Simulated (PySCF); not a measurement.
Excited-state calculation, with input and output: GaF2

System: GaF2, multiplicity 2.
Method: TDDFT (BLYP)/def2-TZVP, UKS, IEF-PCM solvent water (PySCF 2.14.0).

The geometry was optimised with CAM-B3LYP/cc-pVDZ.

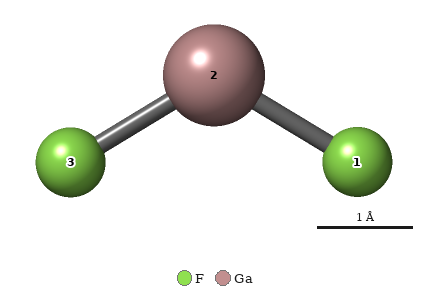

**Figure 1.** The structure as given in the input (ball-and-stick view, seen on its broad side; atoms are numbered from 1 in the order of the input). Sticks mark near contacts. Bond lengths as drawn: F–Ga 1.77 Å.

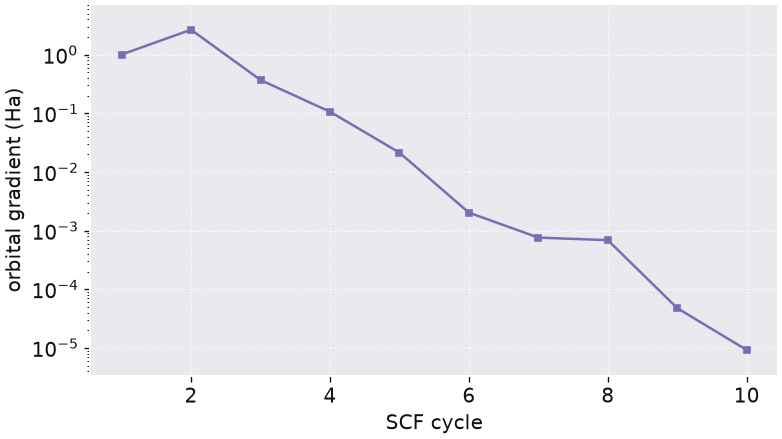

**Figure 2.** Convergence of the self-consistent field: orbital gradient against the SCF cycle. The residual comes down, with one marked jump up, by a factor of about 2.5, at step 2.

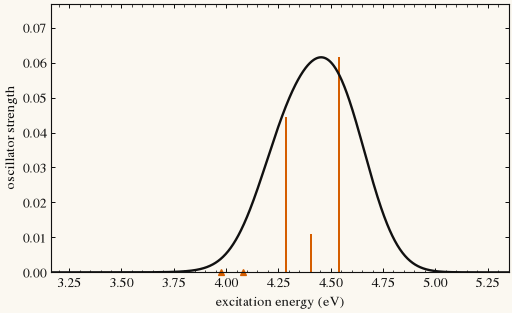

**Figure 3.** Computed excitations as sticks (degenerate states added up, dark ones marked on the axis), with a Gaussian envelope of 0.35 eV full width at half maximum, scaled to the tallest. Of the 5 states the lowest lies at 3.97 eV (f = 0.000); the strongest line is at 4.54 eV, or 273 nm (f = 0.062).

The input and output of the run follow.

Input file (input.py):
```python
from pyscf import gto, dft, tdscf, solvent

mol = gto.M(
    atom='geometry.xyz',
    max_memory=1860,
    verbose=4,
    spin=1,
    basis='def2-tzvp',
)

mf = dft.UKS(mol)
mf.xc = 'blyp'
mf = mf.density_fit()
mf = mf.PCM()
mf.with_solvent.method = 'IEF-PCM'
mf.with_solvent.eps = 78.3553  # water
mf.kernel()
if not mf.converged:
    mf = mf.newton().run(mf.mo_coeff, mf.mo_occ)

etot = mf.e_tot
print('Final energy', etot)

td = tdscf.TDDFT(mf)
td.nstates = 5
td.kernel()
td.analyze()
roots = td.e * 27.211386
osc = td.oscillator_strength()
print('state   eV      nm      f')
for i, (w, f) in enumerate(zip(roots, osc), 1):
    print('%3d %9.4f %8.1f %9.5f' % (i, w, 1239.842 / w, f))
```

File geometry.xyz:
```
3
F2Ga
F     -1.314475     0.511061    -0.666972
Ga     0.209248     0.541760     0.224780
F      1.000103    -1.004476     0.543842
```

Launched with:
```bash
OMP_NUM_THREADS=1 python input.py
```

The program's output:
```
PySCF version 2.14.0

[INPUT] num. atoms = 3
[INPUT] num. electrons = 49
[INPUT] charge = 0
[INPUT] spin (= nelec alpha-beta = 2S) = 1
[INPUT] symmetry False subgroup None
[INPUT] Mole.unit = angstrom
[INPUT] Symbol           X                Y                Z      unit          X                Y                Z       unit  Magmom
[INPUT]  1 F     -1.314475000000   0.511061000000  -0.666972000000 AA   -2.483997747588   0.965765322946  -1.260394412753 Bohr   0.0
[INPUT]  2 Ga     0.209248000000   0.541760000000   0.224780000000 AA    0.395421412113   1.023778025244   0.424772638280 Bohr   0.0
[INPUT]  3 F      1.000103000000  -1.004476000000   0.543842000000 AA    1.889920766356  -1.898184538699   1.027712435036 Bohr   0.0

nuclear repulsion = 181.416894401372
number of shells = 38
number of NR pGTOs = 192
number of NR cGTOs = 110
basis = def2-tzvp
ecp = {}

******** <class 'pyscf.solvent._attach_solvent.PCMDFUKS'> ********
method = PCMDFUKS
initial guess = minao
damping factor = 0
level_shift factor = 0
DIIS = <class 'pyscf.scf.diis.CDIIS'>
diis_start_cycle = 1
diis_space = 8
diis_damp = 0
SCF conv_tol = 1e-09
SCF conv_tol_grad = None
SCF max_cycles = 50
direct_scf = False
number electrons alpha = 25  beta = 24
XC library pyscf.dft.libxc version 7.0.0
    S. Lehtola, C. Steigemann, M. J.T. Oliveira, and M. A.L. Marques.,  SoftwareX 7, 1–5 (2018)
XC functionals = blyp
    A. D. Becke.,  Phys. Rev. A 38, 3098 (1988)
    C. Lee, W. Yang, and R. G. Parr.,  Phys. Rev. B 37, 785 (1988)
    B. Miehlich, A. Savin, H. Stoll, and H. Preuss.,  Chem. Phys. Lett. 157, 200 (1989)
radial grids:
    Treutler-Ahlrichs [JCP 102, 346 (1995); DOI:10.1063/1.469408] (M4) radial grids

becke partition: Becke, JCP 88, 2547 (1988); DOI:10.1063/1.454033
pruning grids: <function nwchem_prune>
grids dens level: 3
symmetrized grids: False
atomic radii adjust function: <function treutler_atomic_radii_adjust>
small_rho_cutoff = 0
******** <class 'pyscf.solvent.pcm.PCM'> (In testing) ********

WARN: PCM is an experimental feature. It is still in testing.
Features and APIs may be changed in the future.

lebedev_order = 29 (302 grids per sphere)
eps = 78.3553
frozen = False
Set gradient conv threshold to 3.16228e-05
tot grids = 49432
PCM E_diel = -0.000316064086043658
Solvent Energy = -0.000316064086043658
init E= -2124.28636594923
  alpha nocc = 25  HOMO = -0.190962441320913  LUMO = -0.0481848343650668
  beta  nocc = 24  HOMO = -0.436980875624536  LUMO = -0.190962441320892

WARN: HOMO -0.190962441320913 >= LUMO -0.190962441320892

PCM E_diel = -0.0301794609805971
Solvent Energy = -0.0301794609805971
cycle= 1 E= -2124.50839593415  delta_E= -0.222  |g|=    1  |ddm|= 1.22
  alpha nocc = 25  HOMO = -0.131933098905856  LUMO = -0.0274958620310173
  beta  nocc = 24  HOMO = -0.139385789482815  LUMO = -0.117907046406713
  HOMO = -0.131933098906  LUMO = -0.117907046407  gap/eV = 0.38167
PCM E_diel = -0.0547001354909286
Solvent Energy = -0.0547001354909286
cycle= 2 E= -2122.51395046166  delta_E= 1.99  |g|= 2.65  |ddm|= 1.76
  alpha nocc = 25  HOMO = -0.223322485848826  LUMO = -0.0487186972461656
  beta  nocc = 24  HOMO = -0.373898647579182  LUMO = -0.192992200877178
  HOMO = -0.223322485849  LUMO = -0.192992200877  gap/eV = 0.82533
PCM E_diel = -0.0190646538627704
Solvent Energy = -0.0190646538627704
cycle= 3 E= -2124.72427358728  delta_E= -2.21  |g|= 0.368  |ddm|= 1.43
  alpha nocc = 25  HOMO = -0.210692078975327  LUMO = -0.0407735747534943
  beta  nocc = 24  HOMO = -0.32203921371439  LUMO = -0.177453309255746
  HOMO = -0.210692078975  LUMO = -0.177453309256  gap/eV = 0.90447
PCM E_diel = -0.0121138925541683
Solvent Energy = -0.0121138925541683
cycle= 4 E= -2124.75666362824  delta_E= -0.0324  |g|= 0.106  |ddm|= 0.206
  alpha nocc = 25  HOMO = -0.218383664707488  LUMO = -0.0443008329466394
  beta  nocc = 24  HOMO = -0.325845550472297  LUMO = -0.182353812620931
  HOMO = -0.218383664707  LUMO = -0.182353812621  gap/eV = 0.98042
PCM E_diel = -0.0118864518376685
Solvent Energy = -0.0118864518376685
cycle= 5 E= -2124.75866540431  delta_E= -0.002  |g|= 0.0213  |ddm|= 0.0566
  alpha nocc = 25  HOMO = -0.216920658700587  LUMO = -0.0433612324086923
  beta  nocc = 24  HOMO = -0.327881014664284  LUMO = -0.180522433367869
  HOMO = -0.216920658701  LUMO = -0.180522433368  gap/eV = 0.99045
PCM E_diel = -0.0125302285191108
Solvent Energy = -0.0125302285191108
cycle= 6 E= -2124.75884907092  delta_E= -0.000184  |g|= 0.00202  |ddm|= 0.0192
  alpha nocc = 25  HOMO = -0.217307696744051  LUMO = -0.0435530796241608
  beta  nocc = 24  HOMO = -0.328296828292136  LUMO = -0.180751086568286
  HOMO = -0.217307696744  LUMO = -0.180751086568  gap/eV = 0.99476
PCM E_diel = -0.0125330114139859
Solvent Energy = -0.0125330114139859
cycle= 7 E= -2124.75885019397  delta_E= -1.12e-06  |g|= 0.000757  |ddm|= 0.00211
  alpha nocc = 25  HOMO = -0.217293424797703  LUMO = -0.0435379674980609
  beta  nocc = 24  HOMO = -0.328259683765541  LUMO = -0.180718421621158
  HOMO = -0.217293424798  LUMO = -0.180718421621  gap/eV = 0.99526
PCM E_diel = -0.0125318137602223
Solvent Energy = -0.0125318137602223
cycle= 8 E= -2124.75885022964  delta_E= -3.57e-08  |g|= 0.000686  |ddm|= 0.000634
  alpha nocc = 25  HOMO = -0.217277398265111  LUMO = -0.043525514014938
  beta  nocc = 24  HOMO = -0.328230807086032  LUMO = -0.1806926378665
  HOMO = -0.217277398265  LUMO = -0.180692637866  gap/eV = 0.99552
PCM E_diel = -0.012531192759973
Solvent Energy = -0.012531192759973
cycle= 9 E= -2124.75885037689  delta_E= -1.47e-07  |g|= 4.75e-05  |ddm|= 0.000333
  alpha nocc = 25  HOMO = -0.217272609941126  LUMO = -0.0435240859484125
  beta  nocc = 24  HOMO = -0.328225837401568  LUMO = -0.180686760241599
  HOMO = -0.217272609941  LUMO = -0.180686760242  gap/eV = 0.99555
PCM E_diel = -0.0125311809056616
Solvent Energy = -0.0125311809056616
cycle= 10 E= -2124.75885037764  delta_E= -7.45e-10  |g|= 9.18e-06  |ddm|= 4.43e-05
  alpha nocc = 25  HOMO = -0.217274731416062  LUMO = -0.043525075769594
  beta  nocc = 24  HOMO = -0.328223246490012  LUMO = -0.180688484445582
  HOMO = -0.217274731416  LUMO = -0.180688484446  gap/eV = 0.99556
PCM E_diel = -0.0125305433058116
Solvent Energy = -0.0125305433058116
Extra cycle  E= -2124.75885037763  delta_E= 5.91e-12  |g|= 1.33e-05  |ddm|= 2.28e-05
converged SCF energy = -2124.75885037763  <S^2> = 0.75103237  2S+1 = 2.0010321
Final energy -2124.758850377632

******** <class 'pyscf.solvent._attach_solvent.PCMCasidaTDDFT'> for <class 'pyscf.solvent._attach_solvent.PCMDFUKS'> ********
nstates = 5
deg_eia_thresh = 1.000e-03
wfnsym = None
conv_tol = 1e-05
eigh lindep = 1e-12
eigh level_shift = 0
eigh max_cycle = 100

Solvent model for TDDFT:
******** <class 'pyscf.solvent.pcm.PCM'> (In testing) ********

WARN: PCM is an experimental feature. It is still in testing.
Features and APIs may be changed in the future.

lebedev_order = 29 (302 grids per sphere)
eps = 1.78
frozen = False
TDDFT non-equilibrium solvation with eps=1.78
Excitation energies (eV)
[3.97476307 4.08003657 4.28856769 4.40426423 4.53992448]

** Excitation energies and oscillator strengths **
      24b ->   25b      0.99961
      23b ->   25b     -0.99955
      25a ->   26a     -0.82661
      21b ->   25b      0.55916
      22b ->   25b      0.99320
      25a ->   26a     -0.55660
      21b ->   25b     -0.82786

** Transition electric dipole moments (AU) **
state          X           Y           Z        Dip. S.      Osc.
  1        -0.0517      0.0339     -0.0270      0.0046      0.0004
  2        -0.0001     -0.0000      0.0001      0.0000      0.0000
  3         0.3262      0.0514     -0.5592      0.4218      0.0443
  4         0.1279      0.2754      0.1002      0.1023      0.0110
  5         0.3735      0.0589     -0.6403      0.5530      0.0615

** Transition velocity dipole moments (imaginary part, AU) **
state          X           Y           Z        Dip. S.      Osc.
  1        -0.0084      0.0055     -0.0044      0.0001      0.0005
  2        -0.0000     -0.0000      0.0000      0.0000      0.0000
  3         0.0533      0.0084     -0.0914      0.0113      0.0477
  4         0.0203      0.0436      0.0159      0.0026      0.0106
  5         0.0631      0.0100     -0.1083      0.0158      0.0632

** Transition magnetic dipole moments (imaginary part, AU) **
state          X           Y           Z
  1         0.0774      0.0122     -0.1327
  2         0.0002      0.0008      0.0002
  3         0.3846     -0.2518      0.2012
  4        -0.0001      0.0001     -0.0000
  5         0.3577     -0.2342      0.1871
state   eV      nm      f
  1    3.9748    311.9   0.00044
  2    4.0800    303.9   0.00000
  3    4.2886    289.1   0.04431
  4    4.4043    281.5   0.01103
  5    4.5399    273.1   0.06151
```

Results in brief:

```tsv
quantity	value
outcome	converged
total energy	−2124.758850 hartree
solvation energy	−0.012531 hartree
basis functions	110
⟨S²⟩	0.751
dipole moment	2.90 D
lowest excitation	3.97 eV
hardware	1 thread of Arm Neoverse V1, 24 GiB of memory available, shared host
wall time	97 s
peak memory	0.47 GiB
```

Remarks:

Also noted for this run: the logged alpha LUMO, the gap or both are in doubt.
